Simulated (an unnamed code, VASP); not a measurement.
# Cross-check of SrGeO3 between VASP and the unnamed code, part 2 of 2

Wanted: the spread between two codes on one cell, functional and k mesh.

VASP 6.6.1 and the unnamed code.

So far: The structure; VASP: band structure, HSE06.

## Step 3: unnamed code: band structure, HSE06

Level of this step: the unnamed code beside VASP: Kohn-Sham DFT, plane waves, HSE06 (unnamed code).

The unnamed code runs on its default PAW (the set named soft_2) files.

The same cell, functional, mesh and smearing now go to the unnamed code, which takes its cutoff from its data sets.

input.yaml reads:

```yaml
crystal:
  lattice:
    - [3.85681, 0.0, 0.0]
    - [0.0, 3.85681, 0.0]
    - [0.0, 0.0, 3.85681]
  atoms:
    - { symbol: Sr, position: [0.0, 0.0, 0.0] }
    - { symbol: Ge, position: [0.5, 0.5, 0.5] }
    - { symbol: O, position: [0.0, 0.5, 0.5] }
    - { symbol: O, position: [0.5, 0.0, 0.5] }
    - { symbol: O, position: [0.5, 0.5, 0.0] }
hamiltonian:
  xc: { exchange: pbe, correlation: pbe, exx: { coeff: 0.25, omega: 0.2 } }
  pseudopotentials: { kind: paw }
kpoints:
  mp_grid: { grid: [4, 4, 4] }
  band_path:
    path:
      - [0.0, 0.0, 0.0]
      - [0.0, 0.28571, 0.0]
      - [0.0, 0.5, 0.0]
      - [0.28571, 0.5, 0.0]
      - [0.42857, 0.42857, 0.0]
      - [0.14286, 0.14286, 0.0]
      - [0.07143, 0.07143, 0.07143]
      - [0.35714, 0.35714, 0.35714]
      - [0.5, 0.5, 0.5]
      - [0.35714, 0.5, 0.35714]
      - [0.07143, 0.5, 0.07143]
      - [0.5, 0.5, 0.14286]
      - [0.5, 0.5, 0.5]
    npoints: 1
scf:
  occupations: { method: gaussian, width: 0.03 }
  n_extra_bands: 8
output:
  forces: true
  stress: true
  eigenvalues: true
```

The run is started by

```
dft run input.yaml --threads 4 --pin off --max-ram 9216MiB --backend cpu --events-out ev --progress --plain --runs-dir out
```

Numbers of over 12 decimals in the logs are rounded to 6 here.

The program printed:

```text
Warning: output.stress: scf.convergence.dr2_threshold = 1e-7 eV (the SCF's general default) is looser than the 5e-10 eV advised for a printed stress (1e-10 eV for each atom of the cell: 5). What an SCF threshold leaves in a stress goes as its square root, and in the free energy as the threshold itself, and one threshold admits the most on a small cell: [figures from the program's tests cut] Set scf.convergence.dr2_threshold to 5e-10 eV or tighter. The threshold is an SCF's pass mark: one that does not reach it within its budget of iterations ends unconverged, or closes short of it on a stop that the run arms, and scf.convergence.dr2_threshold's page says what that costs each kind of run
Warning: output.stress: scf.exx.energy_threshold = 1e-6 eV is looser than the 5e-8 eV advised for a stress under a hybrid functional (1e-8 eV for each atom of the cell: 5). Every SCF of the exchange loop can meet its threshold on dr2 while the loop round them stops early: no threshold on dr2 bounds what that leaves in the stress. Set scf.exx.energy_threshold to 5e-8 eV or tighter. The threshold is the loop's pass mark: a loop that does not reach it within its budget of cycles ends unconverged, and scf.exx.energy_threshold's page has the law
scf.n_extra_bands = 8 over 21 filled bands (N_el = 42.0): the run solves 29 bands
Engine: dft, aarch64-unknown-linux-gnu
Pseudopotentials: kind: paw
Pseudopotential: Sr, paw, valence charge 10, recommended cutoff 420 eV (normal), Sr.paw
Pseudopotential: Ge, paw, valence charge 14, recommended cutoff 420 eV (normal), Ge.paw
Pseudopotential: O, paw, valence charge 6, recommended cutoff 420 eV (normal), O.paw
Functional definition: unnamed
  parameter a_1 = 0.25
  parameter omega_1 = 0.2/angstrom
  exchange = pbe_x + (-a_1)*pbe_x_sr(omega_1) + a_1*exact_x_sr(omega_1)
  correlation = pbe_c
Crystal: 5 atoms, lattice volume = 57.370 Å³
Basis set: ecut = 420 eV, 1141 PW (Γ), exchange–correlation on 54×54×54 points (8 copies of the dense FFT grid, shifted against one another)
Bands: 29, of which v1, the nominal top of the filled ones, is band 21 counted from 1 (20 counted from 0)
Symmetry: 48 space group operations
Space group: Pm-3m (ITA 221), of the structure as read, at distance tolerance 3.9e-5 Å
k-points: 10 of 64
Non-local potential: Sr, projectors of the file, l = 0: 3, l = 1: 2, l = 2: 2
Non-local potential: Ge, projectors of the file, l = 0: 2, l = 1: 2, l = 2: 3, l = 3: 1
Non-local potential: O, projectors of the file, l = 0: 2, l = 1: 2, l = 2: 1
PAW form: soft (Blöchl's): semilocal exchange-correlation on the pseudo side does not see the compensation charge
PAW frozen core: Sr, regenerated for the run's functional, and the local potential with it (the file was generated under x = pbe(κ = 0.804, μ = 0.219515), c = pbe(β = 0.066725))
PAW frozen core: Ge, regenerated for the run's functional, and the local potential with it (the file was generated under x = pbe(κ = 0.804, μ = 0.219515), c = pbe(β = 0.066725))
PAW frozen core: O, regenerated for the run's functional, and the local potential with it (the file was generated under x = pbe(κ = 0.804, μ = 0.219515), c = pbe(β = 0.066725))
PAW one-centre angular grid: Sr, 110 points (default); XC on 64 Gauss nodes
PAW one-centre angular grid: Ge, 590 points (default); XC on 64 Gauss nodes
PAW one-centre angular grid: O, 110 points (default); XC on 96 Gauss nodes
Initial density: superposition of atomic densities (neutral atoms: chi_scale 0, normalization atom), corrected by the library's trained network
Initial wavefunctions: pseudopotential atomic-orbital guess
Functional: x = pbe(κ = 0.804, μ = 0.219515), c = pbe(β = 0.066725), warm-up for x = pbe(κ = 0.804, μ = 0.219515) + 0.25 (exact − pbe) at short range (hse, ω = 0.2 Å⁻¹), c = pbe(β = 0.066725)
SCF iter   1: F=—  HF=-9544.902511 eV  |F-HF|=—  |Δ(HF+E_count)|=         —  Δρ=1.72e-3  dr2=8.69e-4  ethr=1.77e-3  ⟨swp⟩=9.4  Hψ=1363  notcnv=0
preconditioner: auto → none  [insulator: Δε(μ)=2.095 eV  Ē_g=20.576 eV  σ=0.030 eV  W_gap=0.68  n_scr=18 (ndim 8)  ℏωp=31.0 eV  f_vac=0.000  D(μ)=1.72/eV (n_scr^D=18)]
SCF iter   2: F=—  HF=-9544.903250 eV  |F-HF|=—  |Δ(HF+E_count)|=   7.39e-4  Δρ=6.87e-4  dr2=9.12e-5  ethr=2.07e-6  ⟨swp⟩=5.3  Hψ=941  notcnv=0  defer=4
iter 3 solved again at ethr=4.83e-9 eV; its pass at ethr=2.17e-7 eV (dr2=2.03e-6 eV) is discarded
SCF iter   3: F=—  HF=-9544.903402 eV  |F-HF|=—  |Δ(HF+E_count)|=   1.52e-4  Δρ=1.32e-4  dr2=2.08e-6  ethr=4.83e-9  ⟨swp⟩=3.9  Hψ=1209  notcnv=0
SCF iter   4: F=—  HF=-9544.903412 eV  |F-HF|=—  |Δ(HF+E_count)|=   9.89e-6  Δρ=2.25e-5  dr2=1.60e-7  ethr=4.83e-9  ⟨swp⟩=3.0  Hψ=683  notcnv=0
SCF iter   5: F=—  HF=-9544.903412 eV  |F-HF|=—  |Δ(HF+E_count)|=   5.54e-8  Δρ=2.65e-6  dr2=1.75e-9  ethr=3.81e-10  ⟨swp⟩=3.0  Hψ=637  notcnv=0
SCF iter   6: F=—  HF=-9544.903412 eV  |F-HF|=—  |Δ(HF+E_count)|=  5.07e-10  Δρ=1.52e-6  dr2=1.07e-9  ethr=4.17e-12  ⟨swp⟩=4.0  Hψ=796  notcnv=0
SCF iter   7: F=-9544.903412 eV  HF=-9544.903412 eV  |F-HF|=2.18e-11  |Δ(HF+E_count)|=  2.29e-10  Δρ=2.71e-7  dr2=3.20e-11  ethr=2.55e-12  ⟨swp⟩=3.0  Hψ=627  notcnv=0
SCF 1 converged in 7 iterations: F = -9544.903412 eV  dr2 = 3.20e-11
  greatest PAW one-centre occupation: 0.999 electrons in one spin orbital (limit 2), on the Ge atom at site 1 (counted from 0), in its partial waves of l = 2
Initial density: handed on by an earlier stage of this run
Initial wavefunctions: those handed on with the density
Functional: x = pbe(κ = 0.804, μ = 0.219515) + 0.25 (exact − pbe) at short range (hse, ω = 0.2 Å⁻¹), c = pbe(β = 0.066725)
Exchange kernel: α = 0.2500, screened, ω = 0.2000 Å⁻¹, Wigner–Seitz truncation, v(0) = 1108.7093 eV·Å³, q-mesh 4×4×4, nearest image of the exchange supercell L = 15.43 Å, pair-density grid 20×20×20, without the augmentation charges, whose exchange is taken in its separable form by FFT convolution over the k-point mesh (sized by the pseudopotential files, 25×25×25 at the most), smooth part of the exact exchange by density-matrix convolution
Frozen-core exchange: fock
iter 1 solved again at ethr=1.22e-4 eV; its pass at ethr=1.00e-1 eV (dr2=5.12e-2 eV) is discarded
SCF iter   1: F=—  HF=-9547.925420 eV  |F-HF|=—  |Δ(HF+E_count)|=         —  Δρ=1.27e-2  dr2=5.93e-2  ethr=1.22e-4  ⟨swp⟩=4.1  Hψ=1398  notcnv=0
preconditioner: auto → none  [insulator: Δε(μ)=1.413 eV  Ē_g=23.587 eV  σ=0.030 eV  W_gap=1.00  n_scr=18 (ndim 8)  ℏωp=31.0 eV  f_vac=0.000  D(μ)=0.00/eV (n_scr^D=0)]
[...]
SCF iter   3: F=—  HF=-9547.900428 eV  |F-HF|=—  |Δ(HF+E_count)|=   2.55e-3  Δρ=2.05e-3  dr2=4.16e-3  ethr=1.79e-5  ⟨swp⟩=3.0  Hψ=666  notcnv=0
SCF iter   4: F=—  HF=-9547.899986 eV  |F-HF|=—  |Δ(HF+E_count)|=   4.42e-4  Δρ=4.02e-4  dr2=2.54e-3  ethr=3.40e-6  ⟨swp⟩=3.0  Hψ=546  notcnv=0
SCF iter   5: F=—  HF=-9547.921240 eV  |F-HF|=—  |Δ(HF+E_count)|=   2.13e-2  Δρ=1.30e-3  dr2=7.20e-4  ethr=9.14e-8  ⟨swp⟩=4.8  Hψ=999  notcnv=0
SCF iter   6: F=—  HF=-9547.920993 eV  |F-HF|=—  |Δ(HF+E_count)|=   2.47e-4  Δρ=8.74e-5  dr2=3.76e-5  ethr=9.14e-8  ⟨swp⟩=4.0  Hψ=744  notcnv=0
SCF iter   7: F=-9547.921226 eV  HF=-9547.921236 eV  |F-HF|=1.04e-5  |Δ(HF+E_count)|=   2.43e-4  Δρ=1.82e-4  dr2=1.61e-5  ethr=2.93e-9  ⟨swp⟩=4.4  Hψ=1032  notcnv=0
SCF 2 stopped early in 7 iterations: F = -9547.921226 eV  dr2 = 1.61e-5
hybrid outer 1: dexx = +2.398e-2 eV, tail = 1.16e-4 eV
Exchange kernel: α = 0.2500, screened, ω = 0.2000 Å⁻¹, Wigner–Seitz truncation, v(0) = 1108.7093 eV·Å³, q-mesh 4×4×4, nearest image of the exchange supercell L = 15.43 Å, pair-density grid 20×20×20, without the augmentation charges, whose exchange is taken in its separable form by FFT convolution over the k-point mesh (sized by the pseudopotential files, 25×25×25 at the most), smooth part of the exact exchange by density-matrix convolution
Frozen-core exchange: fock
SCF iter   1: F=—  HF=-9547.921616 eV  |F-HF|=—  |Δ(HF+E_count)|=         —  Δρ=8.32e-5  dr2=1.84e-6  ethr=1.38e-6  ⟨swp⟩=3.2  Hψ=605  notcnv=0
preconditioner: auto → none  [insulator: Δε(μ)=1.450 eV  Ē_g=23.556 eV  σ=0.030 eV  W_gap=1.00  n_scr=18 (ndim 8)  ℏωp=31.0 eV  f_vac=0.000  D(μ)=0.00/eV (n_scr^D=0)]
SCF iter   2: F=—  HF=-9547.921617 eV  |F-HF|=—  |Δ(HF+E_count)|=   9.10e-7  Δρ=3.35e-5  dr2=6.75e-7  ethr=3.24e-9  ⟨swp⟩=4.0  Hψ=800  notcnv=0
SCF iter   3: F=—  HF=-9547.921617 eV  |F-HF|=—  |Δ(HF+E_count)|=   9.78e-8  Δρ=7.68e-6  dr2=5.30e-7  ethr=3.70e-10  ⟨swp⟩=3.0  Hψ=639  notcnv=0
SCF iter   4: F=—  HF=-9547.921633 eV  |F-HF|=—  |Δ(HF+E_count)|=   1.55e-5  Δρ=1.79e-5  dr2=1.60e-7  ethr=1.93e-11  ⟨swp⟩=5.0  Hψ=1072  notcnv=0
SCF iter   5: F=-9547.921633 eV  HF=-9547.921633 eV  |F-HF|=6.10e-9  |Δ(HF+E_count)|=   5.87e-8  Δρ=4.24e-6  dr2=8.40e-9  ethr=1.93e-11  ⟨swp⟩=4.0  Hψ=826  notcnv=0
SCF 3 converged in 5 iterations: F = -9547.921633 eV  dr2 = 8.40e-9
  Residual-converged pass: ⟨swp⟩=2.1  Hψ=487  notcnv=0  max |occ|·‖R‖ = 2.0e-6 eV (tolerance 2.4e-6 eV)  dr2=8.39e-9  dr2_onsite=2.89e-9  max |Δocc| = 6.5e-263
hybrid outer 2: dexx = +1.270e-6 eV, tail = 5.30e-8 eV, Δε = 3.73e-3 eV (about 1.25e-4 eV left of the loop's levels)
NSCF: frozen V_eff on 13 k-points
hybrid SCF converged: 2 outer / 12 inner (+7 warm-up), last move |dexx| = 1.27e-6 eV, tail = 5.30e-8 eV
Stability not checked: this state was not tested for a lower state beside it, because the functional holds exact exchange (a hybrid, or Hartree-Fock), whose exchange loop this test does not read (fock_operator; see scf.lower_state_search)
Free energy (F): -9547.921633 eV
Frozen-core exchange: fock
Harris-Foulkes:  -9547.921633 eV  (|F-HF|=6.10e-9)
Internal energy: -9547.921633 eV  (E = F + TS)
E sigma→0 (E₀):  -9547.921633 eV
Fermi energy:    9.699905 eV
--- Per-component energies (eV) ---
  E_band       = -216.853091
  E_kinetic    = 889.561381
  E_local      = -3723.139463  (includes V_loc(G=0)·N_el)
  E_nonlocal   = 768.467345
  E_hartree    = 1465.777912
  E_xc         = -377.240178
  E_vxc        = -407.103518  (∫ρ·V_xc dr)
  E_exx        = -137.946901  (= α·E_x^exact, valence–valence)
  E_paw        = -5156.964609  (= ΣΔE_a)
  E_vpaw       = -400.309420  (= ΣTr[D̂ρ^β])
  E_aug_tail   = 0.007952  (compensation charges beyond the density's cutoff)
  E_ewald      = -3275.628104
  E_core_change = -0.816967  (= ΣΔE_core)
  E_smearing   = -0.000000  (= −TS)
  E_closure    = 0.000000  (closes the sum)
  Σ components = -9547.921633   (vs F -9547.921633, Δ=0.00e0)
--- Forces (eV/Å), atoms counted from 1 ---
  atom   1  Sr    -0.00000000    -0.00000000    -0.00000000
  atom   2  Ge     0.00000000    -0.00000000     0.00000000
  atom   3  O      0.00000000     0.00000000    -0.00000000
  atom   4  O      0.00000000    -0.00000000    -0.00000000
  atom   5  O      0.00000000     0.00000000     0.00000000
  max |Σ_I F_I| component: 5.93e-29 eV/Å
--- Stress (GPa, compression-positive) ---
       -8.310089      -0.000000       0.000000
        0.000000      -8.310089      -0.000000
        0.000000       0.000000      -8.310089
  P = ⅓ Tr σ = -8.3101 GPa (-83.101 kbar)
--- Band table (eV; the first three rows and the last of 10) ---
  k-point 0: bands = [... 17 lower, 7.6393, 8.2662, 8.2662, 8.2662, 10.4245, 16.3645, 16.3645, 17.8002, ... 4 higher]
  k-point 1: bands = [... 17 lower, 7.3766, 7.3766, 7.9864, 7.9864, 12.7285, 17.3786, 17.3826, 18.8433, ... 4 higher]
  k-point 2: bands = [... 17 lower, 7.2088, 7.2088, 7.6526, 7.6526, 15.3024, 18.4598, 18.6551, 19.2671, ... 4 higher]
  k-point 9: bands = [... 17 lower, 7.6124, 8.9748, 8.9748, 8.9748, 16.7009, 16.7009, 16.7009, 20.8812, ... 4 higher]
```

It took 38 s on 4 threads of Arm Neoverse V1, shared host; peak memory 0.94 GiB; 2.3 min of CPU time.

The column dr2 measures how far the density is from self-consistency, as an energy; F and HF (Harris–Foulkes) agree once it is small.

## Step 4: Side by side

Known differences besides the PAW data sets themselves: exact exchange at q = 0 is treated differently, which shows on coarse meshes; VASP keeps PBE cores, the unnamed code makes them for the functional; the cutoff is 420 eV in the unnamed code and 460 eV in VASP; VASP takes a coarser grid for exact exchange (PRECFOCK = Fast). Total energies have different zeros and are not compared.

The two programs side by side:

```
                     quantity  unnamed  VASP  difference
gap over the path points (eV)   1.450  1.437      +0.012
```

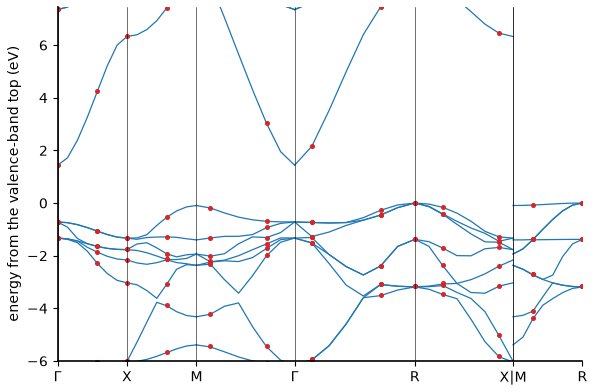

Bands from VASP (lines) and levels from the unnamed code (dots). Dots without a line are higher empty bands that the VASP plot leaves out.

Levels at points of the path, from each program's valence-band top (eV; 4 filled, then empty):

```
k (reciprocal lattice)                                   unnamed                                      VASP
     0.000 0.000 0.000    -1.33 -0.71 -0.71 -0.71 1.45 7.39 7.39    -1.33 -0.72 -0.72 -0.72 1.44 7.35 7.35
     0.000 0.286 0.000    -1.65 -1.65 -1.06 -1.06 4.25 8.64 8.66    -1.65 -1.65 -1.07 -1.07 4.24 8.60 8.63
     0.000 0.500 0.000    -1.77 -1.77 -1.32 -1.32 6.33 9.48 9.68    -1.77 -1.77 -1.33 -1.33 6.33 9.45 9.64
     0.286 0.500 0.000   -2.13 -1.92 -1.27 -0.54 7.41 9.99 10.66   -2.15 -1.93 -1.29 -0.54 7.41 9.95 10.62
     0.429 0.429 0.000  -2.22 -2.01 -1.31 -0.18 8.37 10.16 10.44  -2.23 -2.02 -1.33 -0.19 8.37 10.13 10.40
     0.143 0.143 0.000    -1.55 -1.31 -0.92 -0.68 3.04 8.03 8.12    -1.55 -1.31 -0.94 -0.69 3.02 8.00 8.08
     0.071 0.071 0.071    -1.30 -1.28 -0.73 -0.73 2.17 7.66 7.66    -1.31 -1.27 -0.74 -0.74 2.15 7.62 7.62
     0.357 0.357 0.357    -2.38 -0.45 -0.45 -0.28 7.46 9.10 9.10    -2.40 -0.46 -0.46 -0.28 7.45 9.07 9.07
     0.500 0.500 0.500       -1.36 0.00 0.00 0.00 7.73 7.73 7.73       -1.38 0.00 0.00 0.00 7.70 7.70 7.70
     0.357 0.500 0.357    -1.70 -0.43 -0.41 -0.17 7.91 8.47 8.86    -1.71 -0.43 -0.42 -0.17 7.89 8.45 8.83
```

Among the levels compared (up to four filled and three empty ones at each point), filled levels agree within 18 meV and empty ones within 44 meV.

## Step 5: Summary of results

| Property | Result |
| --- | --- |
| difference in gap over the path points (band structure, HSE06) | 0.012 eV |

**Reading.** The difference in gap over the path points is 0.012 eV (band structure, HSE06), within the 0.08 eV picked in this series as the mark of a large difference. How closely two codes agree says nothing of how well the functional describes the real material.

[Lines on the potential files, build, host, timing and source positions are cut from VASP's logs without a mark.]

[Logs are printed without paths, hosts, clocks, repeated set-up lines and the standing remarks that a program may print on its own settings, such as how far it seeks lower states.]

[Hosts, paths, dates, database ids (printed as entryN), source tags and the programs' standing remarks are cut or masked in the printed files.]
